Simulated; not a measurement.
**TlBi (Pm-3m): cell relaxations under several functionals in Python**

Aim: cell relaxations under several functionals, for TlBi (Pm-3m), run from a script.

Computed with the Python package of the program. The levels of theory stand in the script.

**1. Starting point**

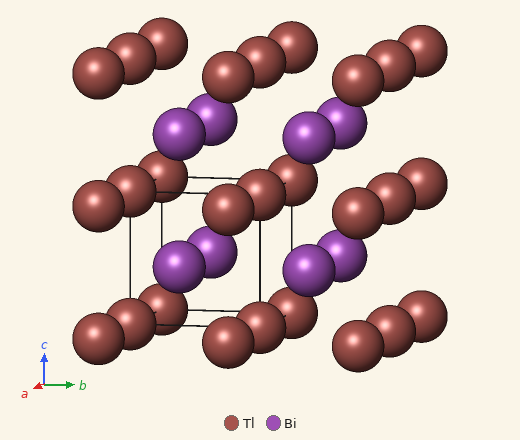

The starting structure, viewed slightly off an axis; thallium brown, bismuth purple. 2×2×2 cells are drawn. Atoms on cell faces are repeated.

The script holds or builds the structure itself.

**2. Script**

Input file lattice.py:

```python
"""Relaxed cell of TlBi under several functionals."""

import dft as az
import numpy as np

params = {
    "filling": "Marzari-Vanderbilt",
    "smearing_width": 0.1,
    "tolerance": 1e-10,
    "fmax": 0.01,
}

def edges_and_angles(cell):
    cell = np.asarray(cell)
    a, b, c = np.linalg.norm(cell, axis=1)
    cosines = cell[1] @ cell[2] / (b * c), cell[0] @ cell[2] / (a * c), cell[0] @ cell[1] / (a * b)
    return (a, b, c, *np.degrees(np.arccos(cosines)))

vectors = np.array([
    [3.991709, 0.0, 0.0],
    [0.0, 3.991709, 0.0],
    [0.0, 0.0, 3.991709],
])
tlbi = (
    az.Lattice.of(vectors)
    .atom("Tl", (0.0, 0.0, 0.0))
    .atom("Bi", (0.5, 0.5, 0.5))
)

setup = tlbi.calculation()
setup = setup.occupations(params["filling"], width=params["smearing_width"])
setup = setup.scf(tolerance=params["tolerance"]).kpoints(8)
setup = setup.relax(cell=True, force_tolerance=params["fmax"])

levels = [("lda", "none"), ("pbesol", "none"), ("blyp", "d3bj")]
print("level            a       b       c    alpha   beta  gamma  V/atom  steps")
for name, dispersion in levels:
    seen = []
    run = setup.functional(name, dispersion=dispersion).session().plan()
    done = run.execute(on_event=lambda e: seen.append(e) if e["event"] == "relax_step" else None)
    cell = done.lattice.cell_ang
    label = name if dispersion == "none" else f"{name}+{dispersion}"
    print("{:13s} {:7.4f} {:7.4f} {:7.4f} {:6.2f} {:6.2f} {:6.2f}".format(label, *edges_and_angles(cell)), f"{abs(np.linalg.det(cell)) / len(done.lattice.sites):7.3f} {len(seen):5d}")
```

**3. The calls as engine input**

The engine receives this input (first run):

```yaml
crystal:
  lattice:
    - [3.991709, 0.0, 0.0]
    - [0.0, 3.991709, 0.0]
    - [0.0, 0.0, 3.991709]
  atoms:
    - { symbol: Tl, position: [0.0, 0.0, 0.0] }
    - { symbol: Bi, position: [0.5, 0.5, 0.5] }
kpoints:
  mp_grid:
    grid: [8, 8, 8]
hamiltonian:
  xc: lda
  dispersion: none
scf:
  convergence:
    dr2_threshold: 1.0e-10
  occupations:
    method: cold
    width: 0.1
relax:
  f_tol: 0.01
  cell: {}
```

**4. Launch**

The run is started by

```bash
$ python lattice.py
```

What it wrote:

```text
level            a       b       c    alpha   beta  gamma  V/atom  steps
DeckWarning: basis.ecutwfc = 420 eV, auto-derived from the records' recommended cutoffs: set by Tl (normal level)
lda            3.8498  3.8498  3.8498  90.00  90.00  90.00  28.530     5
pbesol         3.8912  3.8912  3.8912  90.00  90.00  90.00  29.460     4
blyp+d3bj      3.9421  3.9421  3.9421  90.00  90.00  90.00  30.630     4
```

(Warnings from the package without file and line.)

Wall time 32 s (1 thread of Arm Neoverse V1, shared host); peak memory 0.45 GiB.

**5. What changed from run to run**

The engine's inputs for the other runs:

Run 2, against run 1:

```diff
@@ -13 +13 @@
-  xc: lda
+  xc: pbesol
```

Run 3, against run 1:

```diff
@@ -13,2 +13,2 @@
-  xc: lda
-  dispersion: none
+  xc: blyp
+  dispersion: d3bj
```

**6. The runs side by side**

From the records of these 3 runs:

```tsv
run	functional	dispersion	energy (eV/atom)	final volume (Å³/atom)	pressure (GPa)	SCF cycles in all	CPU time (s)
1	lda	none	-11616.1714	28.53	-0.01	27	11
2	pbesol	none	-11768.7877	29.46	0.04	25	10
3	blyp	d3bj	-11949.4940	30.63	0.01	24	9.2
```

Energies are free energies F = E - TS of the smeared occupations. Totals hang on method, basis and potentials, so only like runs compare.

**7. How the relaxation of run 1 went**

Relaxation path:

```
step  E - E(step 1) (eV/cell)  largest force component (eV/Å)  pressure (GPa)  volume (Å³)
   1                   0.0000                          0.0000           -4.19        63.60
   2                  -0.0968                          0.0000           -0.18        57.25
   3                  -0.0969                          0.0000            0.06        57.00
   4                  -0.0969                          0.0000            0.00        57.06
   5                  -0.0957                          0.0000           -0.01        57.06
```

Step 1 is the start. Step 5 repeats the geometry before it on a plane-wave basis chosen anew for that cell, so its energy need not be comparable with the rows above.

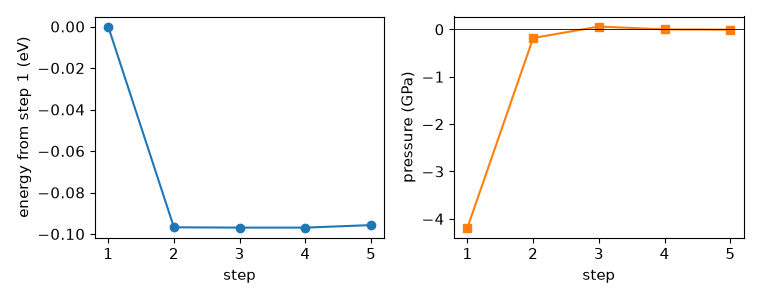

Energy and pressure along the relaxation.

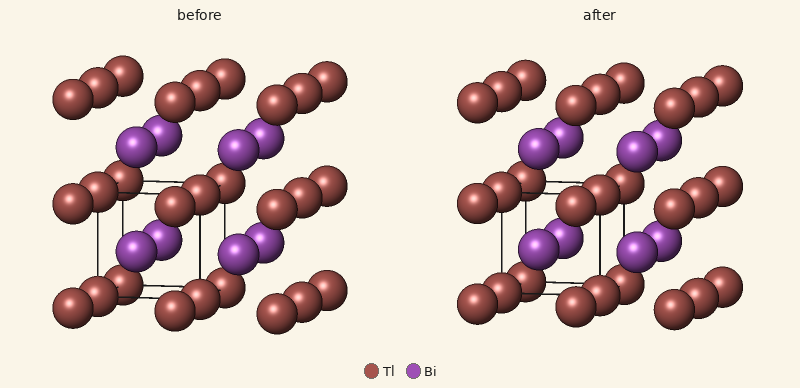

The structure before (left) and after (right) the relaxation, drawn at the same scale.

|  | before | after | change |
| --- | --- | --- | --- |
| a (Å) | 3.992 | 3.850 | -3.6 % |
| b (Å) | 3.992 | 3.850 | -3.6 % |
| c (Å) | 3.992 | 3.850 | -3.6 % |
| volume (Å³/atom) | 31.80 | 28.53 | -10.3 % |
| shortest distance (Å) | 3.457 | 3.334 | -3.6 % |
| space group (0.01 Å) | Pm-3m | Pm-3m | same |

Forces and stress were held to the start's 48 operations: a distortion of lower symmetry was not tested.

**8. Path of the relaxation of run 3**

Relaxation path:

```
step  E - E(step 1) (eV/cell)  largest force component (eV/Å)  pressure (GPa)  volume (Å³)
   1                   0.0000                          0.0000           -1.34        63.60
   2                  -0.0104                          0.0000           -0.16        61.53
   3                  -0.0106                          0.0000            0.01        61.26
   4                  -0.0100                          0.0000            0.01        61.26
```

Step 1 is the start. Step 4 repeats the geometry before it on a plane-wave basis chosen anew for that cell, so its energy need not be comparable with the rows above.

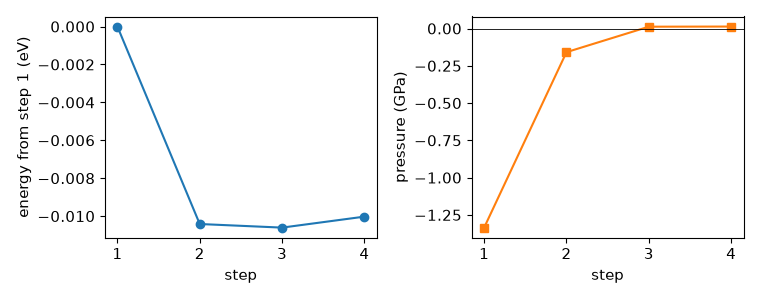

Energy and pressure along the relaxation.

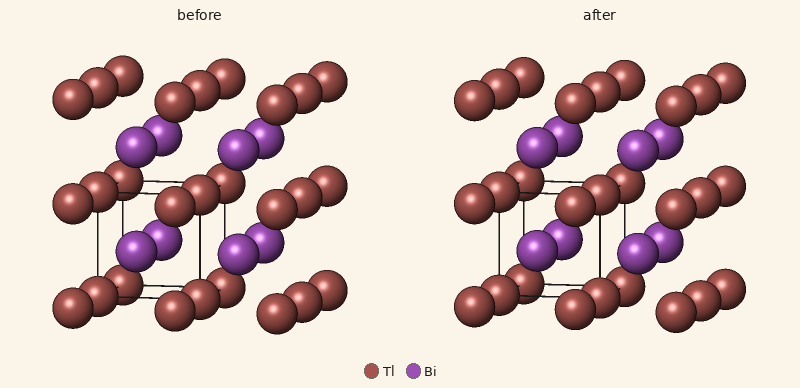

The structure before (left) and after (right) the relaxation, drawn at the same scale. The change is too small to see at this scale.

|  | before | after | change |
| --- | --- | --- | --- |
| a (Å) | 3.992 | 3.942 | -1.2 % |
| b (Å) | 3.992 | 3.942 | -1.2 % |
| c (Å) | 3.992 | 3.942 | -1.2 % |
| volume (Å³/atom) | 31.80 | 30.63 | -3.7 % |
| shortest distance (Å) | 3.457 | 3.414 | -1.2 % |
| space group (0.01 Å) | Pm-3m | Pm-3m | same |

The run keeps the 48 symmetry operations of the start, so it could not have lowered the symmetry.

**9. Summary of results**

| quantity | value |
| --- | --- |
| runs compared | 3 |
| relaxed volume | 28.53 (lda) to 30.63 Å³/atom (blyp d3bj) |

From smallest to largest: LDA (28.53 Å³ an atom, -10.3 % against the start), PBEsol (29.46 Å³ an atom, -7.4 % against the start) and BLYP+D3BJ (30.63 Å³ an atom, -3.7 % against the start). The spread is 7.4 % in volume. In run 1, the volume shrank by 10.3 % over 3 moves, and the space group stayed Pm-3m. In run 3, over 2 moves the cell shrank by 3.7 % in volume, and the space group stayed Pm-3m. Forces vanish by symmetry, so the ions can't move, and the end may be a saddle. BLYP and dispersion corrections can be off by several per cent in the lattices of metals, and by several GPa in the pressure at a fixed cell. Spin-orbit coupling, which matters for elements this heavy, is left out. The structure comes from a database of computed cells and needn't be a stable or known phase.
